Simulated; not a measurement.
# Single-point calculation of CH₃Cl₃NTa

- system: CH₃Cl₃NTa, multiplicity 5
- method: UKS RPBE/def2-TZVPD

Some settings of this run were made unusual or wrong on purpose. The geometry was changed on purpose from one at this level: PBE0-D4/def2-TZVP. Figures and captions count atoms from 1; the log counts them from 0 in places.

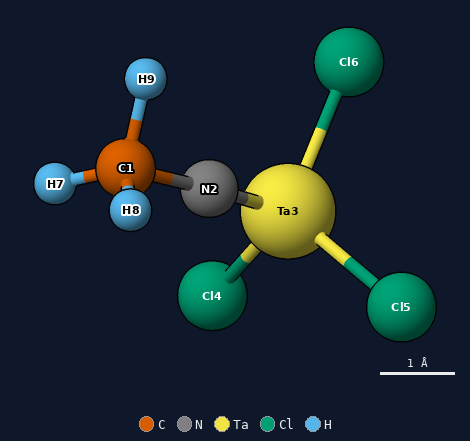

*The structure (ball-and-stick view, seen at a tilt; atoms are numbered from 1 in the order of the input). Sticks mark near contacts.*

### Input
```yaml
crystal:
  periodic: [false, false, false]
  atoms:
    - {symbol: C, position_ang: [0.293625, -1.441706, 0.952615]}
    - {symbol: N, position_ang: [0.079555, -0.144198, 0.056271]}
    - {symbol: Ta, position_ang: [-0.352266, 1.199630, -0.919304]}
    - {symbol: Cl, position_ang: [-2.112094, 0.704170, -2.128280]}
    - {symbol: Cl, position_ang: [1.593803, 1.288875, -2.209707]}
    - {symbol: Cl, position_ang: [-0.619372, 2.995906, 0.490079]}
    - {symbol: H, position_ang: [-0.587899, -2.054798, 0.915689]}
    - {symbol: H, position_ang: [1.106978, -2.056878, 0.676874]}
    - {symbol: H, position_ang: [0.419544, -0.782467, 2.011749]}
basis:
  gaussian: {orbitals: def2-TZVPD, point_charges: [{charge: 2.00, position_ang: [4.184, 0.463, -0.639]}]}
magnetization: {spin_polarized: true, initial_magnetization: 4}
hamiltonian: {xc: {name: RPBE}}
scf: {lower_state_search: light}
output: {forces: true}
```

Run as:
```bash
dft run in.yaml --threads 4 --pin off --events-out ev --progress --plain --max-ram 11315MiB
```

### What the program printed
```
Functional definition: RPBE
  name "RPBE"
  cite "Hammer, Hansen & Nørskov, Phys. Rev. B 59, 7413 (1999) doi:10.1103/PhysRevB.59.7413"
  cite "Perdew, Burke & Ernzerhof, Phys. Rev. Lett. 77, 3865 (1996) doi:10.1103/PhysRevLett.77.3865"
  parameter kappa = 0.804
  parameter beta = 0.06672455060314922
  exchange = rpbe_x(kappa = kappa, mu = beta*pi^2/3)
  correlation = pbe_c(beta = beta)
1712 factors; their error is unknown
mean field evaluation 1: about -41639.2402 eV, gradient 9.6e1 eV
mean field evaluation 2: about -40155.2453 eV, gradient 4.2e2 eV
mean field evaluation 4: about -41656.0554 eV, gradient 7.8e1 eV
mean field evaluation 8: about -41695.2326 eV, gradient 3.2e1 eV
mean field evaluation 16: about -41701.2360 eV, gradient 2.8e-1 eV
mean field evaluation 32: about -41701.1990 eV, gradient 1.3e-4 eV
mean field evaluation 64: about -41699.0740 eV, gradient 9.5e0 eV
mean field evaluation 96: about -41699.9419 eV, gradient 3.8e0 eV
mean field -41701.19901459 eV, -1532.4907976982 hartree, gradient 1.5e-5 eV, S^2 6.010205; 10 other end points of the search recorded, 0 dependent functions left out
the calculation of the forces begins
reference -41701.19909793 eV, -1532.4908007608 hartree; 42, 38 occupied and 240, 244 virtual orbitals, 1712 factors
Total energy: -41701.19909793 eV, -1532.4908007608 hartree
Atom 0 at     0.293625    -1.441706     0.952615 Å, force    -0.724139     5.934387     1.125499 eV/Å
Atom 1 at     0.079555    -0.144198     0.056271 Å, force     2.728207   -10.881761     6.516396 eV/Å
Atom 2 at    -0.352266     1.199630    -0.919304 Å, force    -0.743159     8.140015    -4.748544 eV/Å
Atom 3 at    -2.112094     0.704170    -2.128280 Å, force    -1.944604    -0.654687    -1.363588 eV/Å
Atom 4 at     1.593803     1.288875    -2.209707 Å, force     4.518027    -2.081683     3.163046 eV/Å
Atom 5 at    -0.619372     2.995906     0.490079 Å, force     0.170994     0.486929     0.610640 eV/Å
Atom 6 at    -0.587899    -2.054798     0.915689 Å, force    -1.130065    -0.154727     0.164159 eV/Å
Atom 7 at     1.106978    -2.056878     0.676874 Å, force     1.563750    -0.384497    -0.542756 eV/Å
Atom 8 at     0.419544    -0.782467     2.011749 Å, force    -0.247895    -2.214526    -2.079214 eV/Å
Dipole moment:    -4.583833    -0.414890     0.920404 e Å
```

### What the run reported

- outcome: converged
- total energy: −41701.1991 eV
- ⟨S²⟩: 6.010
- SCF solution under orbital rotations: stable
- largest force (length of the vector): 12.974 eV/Å
- dipole moment: 22.54 D
- hardware: 4 threads of Arm Neoverse V2, 23 GiB of memory available, shared host
- wall time: 46 s (CPU time 2.8 min)
- peak memory: 0.86 GiB

A setting was made wrong on purpose: spin. The run converged all the same; its numbers are those of the faulty input and shouldn't be used.
